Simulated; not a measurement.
# TlCl (Pm-3m): phonons and vibrational spectra, part 2 of 2

The cell of TlCl (Pm-3m) is at rest. What are its phonons? After the zone centre comes a 4×4×4 q mesh on a 12×12×12 k mesh.

DFT LDA, scalar-relativistic, plane waves, PAW; PAW set soft_1.

So far. Step 2 (Linear response at the zone centre): Before it was imposed, the acoustic sum rule was missed by 3.2e-5 eV/Å² and the charge sum rule by 0.0020 e. Small misses are needed for a sound result but don't prove that mesh and cutoff are converged. The lowest optical mode is real, 64.1 cm⁻¹.

The database entry behind the starting cell differs from later determinations by our own check (0.1 to 0.3 % short, probably kX units), so it need not match the best structure at ambient conditions.

**3. Phonons on a q mesh**

Stability and thermal properties need the whole zone. Linear response on a 4×4×4 q mesh gives force constants as far as a supercell of that size would, and the tensors from the zone-centre run are typed in so that the long-range dipole term is interpolated apart.

File input.yaml:

```yaml
crystal:
  lattice:
    - [3.6939285302, 0.0, 0.0]
    - [0.0, 3.6939285302, 0.0]
    - [0.0, 0.0, 3.6939285302]
  atoms:
    - { symbol: Tl, position: [0.0, 0.0, 0.0] }
    - { symbol: Cl, position: [0.5, 0.5, 0.5] }
kpoints:
  mp_grid: { grid: [12, 12, 12] }
hamiltonian:
  xc: lda
  pseudopotentials: { kind: paw, paw: { folder: soft_1 }, xc_functional: pbe }
scf:
  occupations: { method: fixed }
output:
  eigenvalues: true
phonons:
  method: dfpt
  qmesh: [4, 4, 4]
  temperatures: { t_max: 1000, t_step: 50 }
  qpath:
    path:
      - [[0.0, 0.0, 0.0], [0.0, 0.5, 0.0], [0.5, 0.5, 0.0], [0.0, 0.0, 0.0], [0.5, 0.5, 0.5], [0.0, 0.5, 0.0]]
      - [[0.5, 0.5, 0.5], [0.5, 0.5, 0.0]]
    npoints: 10
  non_analytic_term:
    high_frequency_dielectric_tensor: [[6.3296, 0.0, 0.0], [0.0, 6.3296, 0.0], [0.0, 0.0, 6.3296]]
    born_effective_charges:
      - { species: Tl, tensor: [[2.1722, 0.0, 0.0], [0.0, 2.1722, 0.0], [0.0, 0.0, 2.1722]] }
      - { species: Cl, tensor: [[-2.1722, 0.0, 0.0], [0.0, -2.1722, 0.0], [0.0, 0.0, -2.1722]] }
    source: "zone-centre run at this cell"
```

Launch:

```console
$ dft run input.yaml --threads 4 --pin off --max-ram 10240MiB --backend cpu --events-out ev --progress --plain --runs-dir out
```

Numbers of over 12 decimals in the logs are rounded to 6 here.

Output:

```text
[...]
Crystal: 2 atoms, lattice volume = 50.404 Å³
Basis set: ecut = 420 eV, 1021 PW (Γ), exchange–correlation on 50×50×50 points (8 copies of the dense FFT grid, shifted against one another)
Bands: 14, of which v1, the nominal top of the filled ones, is band 10 counted from 1 (9 counted from 0)
Symmetry: 48 space group operations
k-points: 84 of 1728
[...]
SCF iter   1: F=—  HF=-12194.737946 eV  |F-HF|=—  |Δ(HF+E_count)|=         —  Δρ=4.48e-2  dr2=1.97e0  ethr=3.10e-3  ⟨swp⟩=4.1  Hψ=5655  notcnv=0  defer=124
[...]
SCF iter   9: F=-12194.063582 eV  HF=-12194.063582 eV  |F-HF|=7.28e-12  |Δ(HF+E_count)|=  2.18e-11  Δρ=2.99e-8  dr2=8.00e-13  ethr=1.00e-12  ⟨swp⟩=8.6  Hψ=7612  notcnv=0
SCF 1 converged in 9 iterations: F = -12194.063582 eV  dr2 = 8.00e-13
[...]
NSCF: frozen V_eff on 84 k-points
[...]
DFPT response loops at q = (0, 0, 0) (fractional): preconditioner auto → none (the input reference at scf.mixing.eps_inf says where Resta's filter doesn't serve); β = 0.50; Broyden in place of MSR1
[...]
SCF converged after 9 iterations
Free energy (F): -12194.063582 eV
[...]
Internal energy: -12194.063582 eV  (E = F + TS)
E sigma→0 (E₀):  -12194.063582 eV
Fermi energy:    6.626472 eV
[...]
--- Band table (eV; the first three rows and the last of 84) ---
  k-point 0: bands = [... 6 lower, 1.6229, 4.5529, 4.5529, 4.5529, 13.9076, 13.9076, 14.7033, 14.7033]
  k-point 1: bands = [... 6 lower, 1.5144, 4.5886, 4.5886, 4.6408, 13.3297, 13.9447, 14.5785, 14.5785]
  k-point 2: bands = [... 6 lower, 1.2383, 4.6882, 4.6882, 4.8848, 12.2031, 14.0519, 14.2436, 14.2436]
  k-point 83: bands = [... 6 lower, 4.0354, 4.0354, 4.0354, 4.4196, 8.4819, 8.4819, 8.4819, 19.8554]
--- Phonons (Γ-DFPT): 2 representative perturbations + reference (Σ response iterations 6) ---
  ASR residual: 1.167e-5 → 0.000e0 eV/Å²; symmetrization residual: 4.420e-8 eV/Å²
  ASR residual per site (eV/Å²): 1.17e-5 1.10e-5
  Γ frequencies (cm⁻¹): 0.00 0.00 0.00 64.13 64.13 64.13
--- Phonons (arbitrary-q DFPT): 10 irreducible q on the 4×4×4 mesh ---
  q = [0.0000, 0.0000, 0.0000] (star 1, of the zone-centre solve; hermiticity 1.94e-7, symmetrization 2.45e-11): -0.00 -0.00 0.00 64.13 64.13 64.13
  q = [0.0000, 0.0000, 0.2500] (star 6, 4 solved perturbations in 1848 linear systems a pass and spin channel, the states on 588 of 1728 k-point pairs; hermiticity 1.64e-6, symmetrization 9.92e-13): 19.06 19.06 52.92 86.94 86.94 173.82
[...]
q = [0.0000, 0.2500, -0.5000] (star 12, 6 solved perturbations on 588 of 1728 k-point pairs; hermiticity 1.63e-6, symmetrization 4.76e-14): 17.43 38.61 59.02 96.25 107.00 144.83
[...]
sum rule: each row above includes the acoustic sum rule's correction from the zone centre's row sums; it moved no ω² by more than (0.29 cm⁻¹)²
  mesh force constants: q→R imaginary residual 1.59e-18; ASR residual 1.167e-5 → 0.000e0 eV/Å²; symmetrization residual 2.442e-15 eV/Å²
  interpolated dispersion: 63 rows × 6 modes
  density of states and harmonic sums: on the 20×20×20 q-mesh, interpolated from the force constants of a 4×4×4 supercell (with the dipole–dipole term of supplied tensors)
  largest difference from the sums on the solved wave vectors: F 1.04e-2 eV, S 1.45e-5 and C_V 4.00e-6 eV/K
  zero-point energy: 0.028975 eV/cell   skipped modes (ω ≤ 0): 3   left out of the sums: 6.25e-5 of the cell's modes: C_V's classical limit lies that fraction below 3 k_B per atom; for a crystal, a wire or a layer, F and S can be off by more, and a phonons.interpolated_qmesh denser along its periods is the remedy for the sampling
```

The job ended after 3.6 min (4 threads of Arm Neoverse V2, shared host; peak memory 1.6 GiB).

Numbers from this step:

```yaml
sum_rule_residual_before_enforcement: 1.17e-5 eV/Å²
lowest_frequency_on_the_path: 0 cm⁻¹
highest_frequency_on_the_path_or_at_a_solved_wavevector: 176.6 cm⁻¹
mean_frequency: 77.9 cm⁻¹
debye_temperature_second_moment: 166 K
logarithmic_mean_frequency: 64.2 cm⁻¹
lowest_mode_on_the_q_mesh_acoustic_modes_at_gamma_apart: 12.95 cm⁻¹
zero_point_energy_per_atom: 14.49 meV
heat_capacity_at_300_k: 24.57 J/(mol atoms K)
vibrational_entropy_at_300_k: 54.52 J/(mol atoms K)
```

Frequencies (cm⁻¹) solved at each irreducible wavevector; negative means imaginary. Frequencies by wavevector, by row:

| q in reciprocal lattice units | star | mode 1 | mode 2 | mode 3 | mode 4 | mode 5 | mode 6 |
| --- | --- | --- | --- | --- | --- | --- | --- |
| 0 0 0 | 1 | 0 | 0 | 0 | 64.1 | 64.1 | 64.1 |
| 0 0 0.25 | 6 | 19.1 | 19.1 | 52.9 | 86.9 | 86.9 | 173.8 |
| 0 0 -0.5 | 3 | 20.8 | 20.8 | 74.4 | 104.7 | 104.7 | 176.6 |
| 0 0.25 0.25 | 12 | 18.8 | 32.9 | 59.5 | 86.1 | 91.3 | 154.9 |
| 0 0.25 -0.5 | 12 | 17.4 | 38.6 | 59 | 96.2 | 107 | 144.8 |
| 0 -0.5 -0.5 | 3 | 12.9 | 42.7 | 42.7 | 86.1 | 98.7 | 98.7 |
| 0.25 0.25 0.25 | 8 | 36.6 | 36.6 | 54.8 | 112 | 112 | 130.7 |
| 0.25 0.25 -0.5 | 12 | 37 | 38.4 | 53.8 | 93.8 | 132 | 132.3 |
| 0.25 -0.5 -0.5 | 6 | 36.6 | 47.3 | 47.3 | 126.3 | 127.7 | 127.7 |
| -0.5 -0.5 -0.5 | 1 | 48.2 | 48.2 | 48.2 | 149.1 | 149.1 | 149.1 |

Interpolated from a 4×4×4 q mesh, with the LO-TO term (at Γ the limit along the path; where Γ stands inside the path, tables give the limit on arrival). Phonon branches along the path, in cm⁻¹:

| point | branch 1 | branch 2 | branch 3 | branch 4 | branch 5 | branch 6 |
| --- | --- | --- | --- | --- | --- | --- |
| Γ | 0 | 0 | 0 | 64 | 64 | 168 |
| X | 21 | 21 | 74 | 105 | 105 | 177 |
| M | 13 | 43 | 43 | 86 | 99 | 99 |
| Γ | 0 | 0 | 0 | 64 | 64 | 168 |
| R | 48 | 48 | 48 | 149 | 149 | 149 |
| X | 21 | 21 | 74 | 105 | 105 | 177 |
| jump to R | 48 | 48 | 48 | 149 | 149 | 149 |
| M | 13 | 43 | 43 | 86 | 99 | 99 |

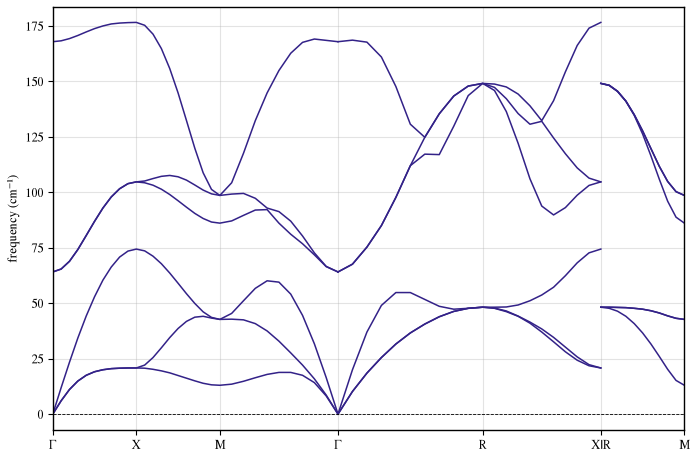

Phonon branches along the path.

The phonon density of states has structure finer than the step of the table below, so its rows give means over 10 cm⁻¹, whole bins alone (the curve runs from 1 to 177 cm⁻¹). Peaks (cm⁻¹: height): 21.0: 0.102, 43.0: 0.0833, 59.0: 0.0643, 93.0: 0.105, 133.0: 0.0439, 169.0: 0.0264.

Tetrahedra on a 20×20×20 mesh, mean over bins of 2 cm-1. Interpolated from a 4×4×4 q mesh. Phonon density of states against wavenumber; means over each step:

| wavenumber (cm⁻¹) | phonon density of states (1/cm⁻¹/cell) |
| --- | --- |
| 10 | 0.00366 |
| 20 | 0.0650 |
| 30 | 0.0572 |
| 40 | 0.0665 |
| 50 | 0.0555 |
| 60 | 0.0445 |
| 70 | 0.0113 |
| 80 | 0.0122 |
| 90 | 0.0559 |
| 100 | 0.0534 |
| 110 | 0.0385 |
| 120 | 0.0261 |
| 130 | 0.0352 |
| 140 | 0.0274 |
| 150 | 0.0160 |
| 160 | 0.0148 |
| 170 | 0.0160 |

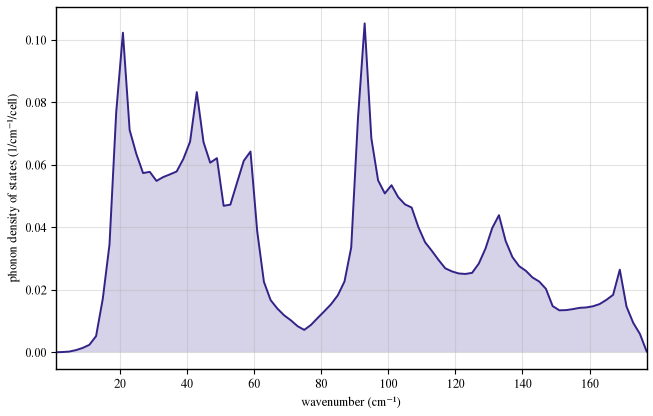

Phonon density of states, plotted against wavenumber.

The partial phonon density of states has structure finer than the step of the table below, so its rows give means over 10 cm⁻¹, whole bins alone (the curve runs from -10 to 192 cm⁻¹). Peaks (cm⁻¹: height): Cl 92.8: 0.0768, 129.7: 0.0367, 165.2: 0.0205; Tl 20.5: 0.0807, 33.2: 0.0625, 43.3: 0.0720, 57.3: 0.0564.

Phonopy on the run's constants, 15x15x15 mesh, Gaussian sigma 2.0 cm-1. Interpolated from a 4×4×4 q mesh. The partial phonon density of states by wavenumber; means over each step; values in 1/cm⁻¹/cell:

| wavenumber (cm⁻¹) | Cl | Tl |
| --- | --- | --- |
| 0 | 1.6e-5 | 1.1e-4 |
| 10 | 2.7e-4 | 0.00515 |
| 20 | 0.00102 | 0.0612 |
| 30 | 0.00113 | 0.0573 |
| 40 | 0.00169 | 0.0634 |
| 50 | 0.00188 | 0.0550 |
| 60 | 0.00254 | 0.0411 |
| 70 | 0.00411 | 0.00803 |
| 80 | 0.0116 | 9.8e-4 |
| 90 | 0.0516 | 0.00256 |
| 100 | 0.0523 | 0.00200 |
| 110 | 0.0371 | 0.00100 |
| 120 | 0.0258 | 3.7e-4 |
| 130 | 0.0343 | 2.2e-4 |
| 140 | 0.0285 | 9.0e-5 |
| 150 | 0.0156 | 1.2e-4 |
| 160 | 0.0143 | 3.8e-4 |
| 170 | 0.0151 | 8.4e-4 |
| 180 | 0.00124 | 3.2e-5 |

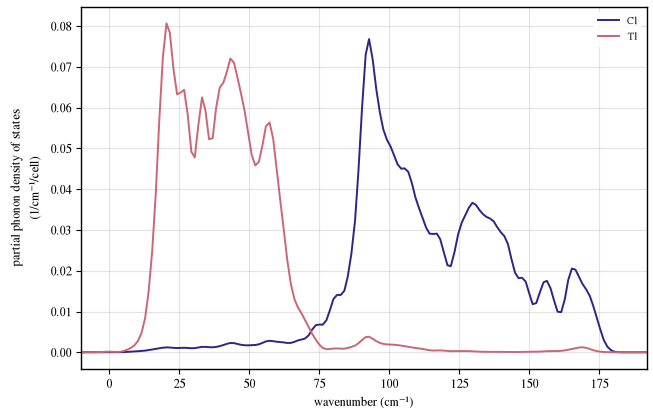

Partial phonon density of states against wavenumber.

Second derivatives of the energy by pair, one row for each kind of neighbour of each atom listed. Each entry sums the pair over the periodic images of the supercell that the q mesh stands for, and in a polar crystal it holds the long-range dipole part too. Force constants by pair, by row:

| atom | neighbour | distance (Å) | third of the trace (eV/Å²) | along the pair's line (eV/Å²) |
| --- | --- | --- | --- | --- |
| Tl1 | itself | 0 | 1.506 | – |
| Tl1 | Cl | 3.199 | -0.1415 | -0.2623 |
| Tl1 | Tl | 3.694 | -0.0247 | -0.5419 |
| Tl1 | Tl | 5.224 | -0.01 | -0.1724 |
| Tl1 | Cl | 6.126 | 0.0062 | 0.093 |
| Tl1 | Tl | 6.398 | -0.0316 | -0.1304 |
| Tl1 | Tl | 7.388 | -0.0182 | -0.1116 |
| Cl2 | itself | 0 | 1.811 | – |
| Cl2 | Tl | 3.199 | -0.1415 | -0.2623 |
| Cl2 | Cl | 3.694 | -0.0457 | -0.3186 |
| Cl2 | Cl | 5.224 | 0.0115 | -0.1103 |
| Cl2 | Tl | 6.126 | 0.0062 | 0.093 |
| Cl2 | Cl | 6.398 | -0.0949 | -0.3051 |
| Cl2 | Cl | 7.388 | -0.0026 | -0.0941 |

Harmonic thermodynamic functions per atom, from the density of states. Interpolated from a 4×4×4 q mesh. Thermodynamic functions, by row:

| T (K) | F_vib (meV/atom) | S (J/mol-atom/K) | C_V (J/mol-atom/K) |
| --- | --- | --- | --- |
| 0 | 14.49 | 0 | 0 |
| 50 | 11.19 | 14.96 | 16.54 |
| 100 | -0.32 | 28.52 | 21.97 |
| 200 | -39.06 | 44.64 | 24.11 |
| 300 | -90.78 | 54.52 | 24.57 |
| 400 | -151.1 | 61.61 | 24.73 |
| 500 | -217.9 | 67.14 | 24.8 |
| 600 | -289.9 | 71.66 | 24.85 |
| 700 | -366.3 | 75.5 | 24.87 |
| 800 | -446.3 | 78.82 | 24.89 |
| 900 | -529.5 | 81.75 | 24.9 |
| 1000 | -615.6 | 84.38 | 24.91 |

Harmonic mean-square displacement, third of the trace. Interpolated from a 4×4×4 q mesh. Mean square displacements, by row:

| T (K) | Tl1 U_eq (Å²) | Cl2 U_eq (Å²) |
| --- | --- | --- |
| 0 | 0.00245 | 0.0045 |
| 100 | 0.01247 | 0.00832 |
| 300 | 0.03688 | 0.02207 |
| 600 | 0.07366 | 0.04358 |

Symmetry leaves 10 wavevectors to solve. The lowest mode among them, the acoustic zeros apart, lies at q = (0, -0.5, -0.5) and is real, 12.9 cm⁻¹.

**4. The same by displaced supercells**

Finite displacements in a 2×2×2 supercell give force constants from forces alone. They are exact at the wavevectors that the supercell holds, where they check the linear-response result.

input.yaml, as its differences from that of step 3:

```diff
@@ -18,4 +18,4 @@
 phonons:
-  method: dfpt
-  qmesh: [4, 4, 4]
+  method: fd
+  supercell: [2, 2, 2]
   temperatures: { t_max: 1000, t_step: 50 }
```

Output:

```text
[...]
Crystal: 16 atoms, lattice volume = 403.232 Å³
Basis set: ecut = 420 eV, 7881 PW (Γ)
Bands: 96, of which v1, the nominal top of the filled ones, is band 80 counted from 1 (79 counted from 0)
Symmetry: 384 space group operations
k-points: 20 of 216
[...]
SCF iter   1: F=—  HF=-97552.508648 eV  |F-HF|=—  |Δ(HF+E_count)|=         —  Δρ=2.05e-8  dr2=2.57e-12  ethr=1.00e-12  ⟨swp⟩=3.0  Hψ=4925  notcnv=0
[...]
SCF iter   2: F=-97552.508648 eV  HF=-97552.508648 eV  |F-HF|=1.46e-11  |Δ(HF+E_count)|=  1.46e-11  Δρ=1.08e-8  dr2=5.09e-13  ethr=1.00e-12  ⟨swp⟩=3.0  Hψ=4222  notcnv=0
SCF 1 converged in 2 iterations: F = -97552.508648 eV  dr2 = 5.09e-13
[...]
Symmetry: 6 space group operations
k-points: 32 of 216 (time reversal used)
iter 1 solved again at ethr=2.02e-8 eV; its pass at ethr=3.10e-3 eV (dr2=3.22e-5 eV) is discarded
[...]
SCF iter   7: F=-97552.508644 eV  HF=-97552.508644 eV  |F-HF|=0.00e0  |Δ(HF+E_count)|=    0.00e0  Δρ=2.47e-8  dr2=2.86e-12  ethr=1.00e-12  ⟨swp⟩=5.9  Hψ=13624  notcnv=0
SCF 2 converged in 7 iterations: F = -97552.508644 eV  dr2 = 2.86e-12
[...]
SCF iter   7: F=-97552.508643 eV  HF=-97552.508643 eV  |F-HF|=1.46e-11  |Δ(HF+E_count)|=  1.46e-11  Δρ=2.52e-8  dr2=3.72e-12  ethr=1.00e-12  ⟨swp⟩=5.8  Hψ=13017  notcnv=0
SCF 3 converged in 7 iterations: F = -97552.508643 eV  dr2 = 3.72e-12
SCF converged after 2 iterations
Free energy (F): -97552.508648 eV
[...]
Internal energy: -97552.508648 eV  (E = F + TS)
E sigma→0 (E₀):  -97552.508648 eV
Fermi energy:    6.626471 eV
[...]
--- Band table (eV; the first three rows and the last of 20) ---
  k-point 0: bands = [... 76 lower, 5.1538, 6.6265, 6.6265, 6.6265, 8.2026, 8.2026, 8.2026, 8.4819, ... 12 higher]
  k-point 1: bands = [... 76 lower, 5.1524, 6.2848, 6.4732, 6.4732, 8.4821, 8.4821, 8.6794, 8.6794, ... 12 higher]
  k-point 2: bands = [... 76 lower, 5.1485, 5.7358, 6.0302, 6.0302, 9.1176, 9.1176, 9.2013, 9.2013, ... 12 higher]
  k-point 19: bands = [... 76 lower, 5.8245, 5.8245, 5.8245, 5.8245, 11.1992, 11.1992, 11.1992, 11.1992, ... 12 higher]
--- Phonons: 2 displaced members + reference (amplitude 0.0025 Å, Σ member SCF iterations 14) ---
  symmetry images taken by strict's conditions (phonons.symmetry_images: auto; settled by no image being taken that strict refuses)
  ASR residual: 5.595e-4 → 0.000e0 eV/Å²; symmetrization residual: 4.065e-5 eV/Å²
  largest component of a force at the reference: 6.4e-29 eV/Å
  ASR residual per site (eV/Å²): 4.65e-4 5.59e-4
  Γ frequencies (cm⁻¹): 0.00 0.00 0.00 64.11 64.11 64.11
[...]
```

Run time: 49 s. Hardware: 4 threads; peak memory 1.6 GiB.

Numbers from this step:

| Property | Result |
| --- | --- |
| atoms in the supercell | 16 |
| sum-rule residual before enforcement | 5.59e-4 eV/Å² |
| highest optical mode at the zone centre (no LO-TO term) | 64.11 cm⁻¹ |
| lowest optical zone-centre mode | 64.11 cm⁻¹ |

Interpolated from a 2×2×2 supercell, rough between the solved points, with the LO-TO term (at Γ the limit along the path; where Γ stands inside the path, tables give the limit on arrival). Phonon branches along the path, in cm⁻¹:

(Unchanged from step 3.)

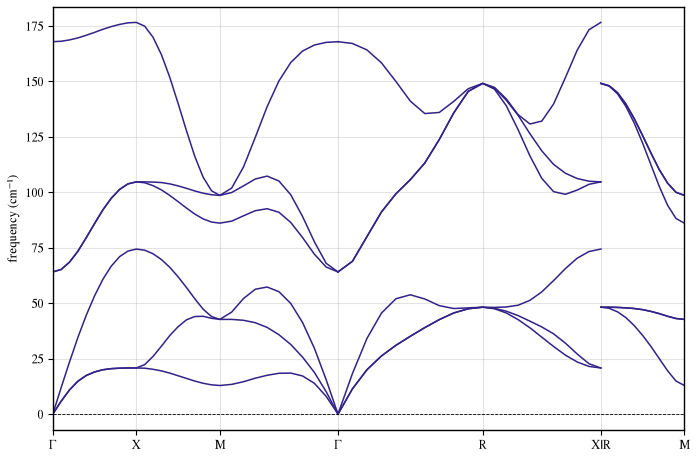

Phonon branches along the path.

The phonon density of states has structure finer than the step of the table below, so its rows give means over 10 cm⁻¹, whole bins alone (the curve runs from 1 to 177 cm⁻¹). Peaks (cm⁻¹: height): 21.0: 0.102, 43.0: 0.0892, 55.0: 0.0649, 105.0: 0.104, 133.0: 0.0377.

Tetrahedra on a 18×18×18 mesh, mean over bins of 2 cm-1. Interpolated from a 2×2×2 supercell, rough between the solved points. The phonon density of states by wavenumber; means over each step:

| wavenumber (cm⁻¹) | phonon density of states (1/cm⁻¹/cell) |
| --- | --- |
| 10 | 0.00344 |
| 20 | 0.0660 |
| 30 | 0.0568 |
| 40 | 0.0692 |
| 50 | 0.0549 |
| 60 | 0.0396 |
| 70 | 0.0127 |
| 80 | 0.00723 |
| 90 | 0.0332 |
| 100 | 0.0777 |
| 110 | 0.0548 |
| 120 | 0.0254 |
| 130 | 0.0311 |
| 140 | 0.0245 |
| 150 | 0.0155 |
| 160 | 0.0160 |
| 170 | 0.0116 |

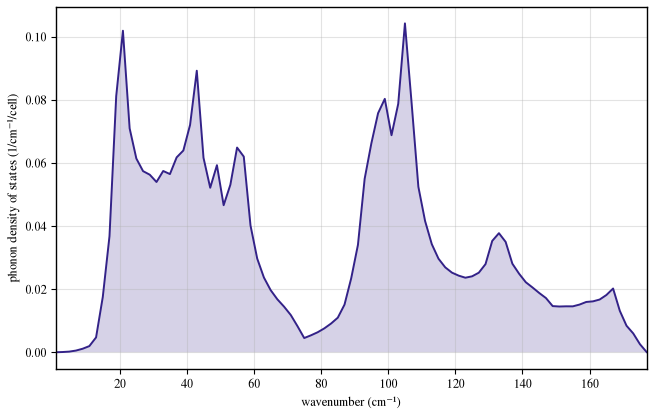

Phonon density of states against wavenumber.

At Γ the two methods differ by at most 0.0 cm⁻¹.

**5. What came out**

- space group (within 0.01 Å): Pm-3m
- volume per atom: 25.2 Å³
- gap on the k-mesh: 1.58 eV
- highest optical mode at the zone centre (no LO-TO term): 64.1 cm⁻¹
- top of the zone-centre spectrum with the field: 168 cm⁻¹
- lowest optical zone-centre mode: 64.1 cm⁻¹
- mean high-frequency dielectric constant: 6.33
- mean static dielectric constant: 43.4
- largest Born charge (third of the trace): 2.17 e
- lowest mode on the q mesh (acoustic modes at Γ apart): 12.9 cm⁻¹
- highest frequency on the path or at a solved wavevector: 177 cm⁻¹
- zero-point energy per atom: 14.5 meV
- heat capacity at 300 K: 24.6 J/(mol atoms K)
- vibrational entropy at 300 K: 54.5 J/(mol atoms K)
- Debye temperature (second moment): 166 K
- imaginary modes on the 4×4×4 q mesh: none

**Reading.** The structure is a minimum as far as tested: no mode is imaginary at the 10 irreducible wavevectors of the 4×4×4 mesh, and the softest away from the acoustic zeros lies at 13 cm⁻¹. Without the field, the optical modes at Γ form one degenerate level at 64 cm⁻¹. The highest mode in this list at Γ, 64.1 cm⁻¹, is mostly motion of Cl (85 % of the kinetic energy). With the macroscopic field of the longitudinal modes the top of the zone-centre spectrum lies at 168 cm⁻¹, against 64 cm⁻¹ without it. Lattice motion raises the mean dielectric constant from 6.330 to 43.41. The strongest infrared line is at 64 cm⁻¹. Finite displacements and linear response differ by 0.0 cm⁻¹ in the highest zone-centre mode. With the field response the log warns that the k mesh is coarse for the force constants too, so the frequencies may not be converged. Spin-orbit coupling is left out, which can matter for the heavy elements here. The PAW files were made for PBE and serve the other functionals too. These are harmonic frequencies at zero temperature: anharmonic shifts, linewidths and thermal expansion are left out.

[Logs are printed without paths, hosts, clocks, repeated set-up lines and the standing remarks that a program may print on its own settings, such as how far it seeks lower states.]

[Hosts, paths, dates, database ids (printed as entryN), source tags and the programs' standing remarks are cut or masked in the printed files.]
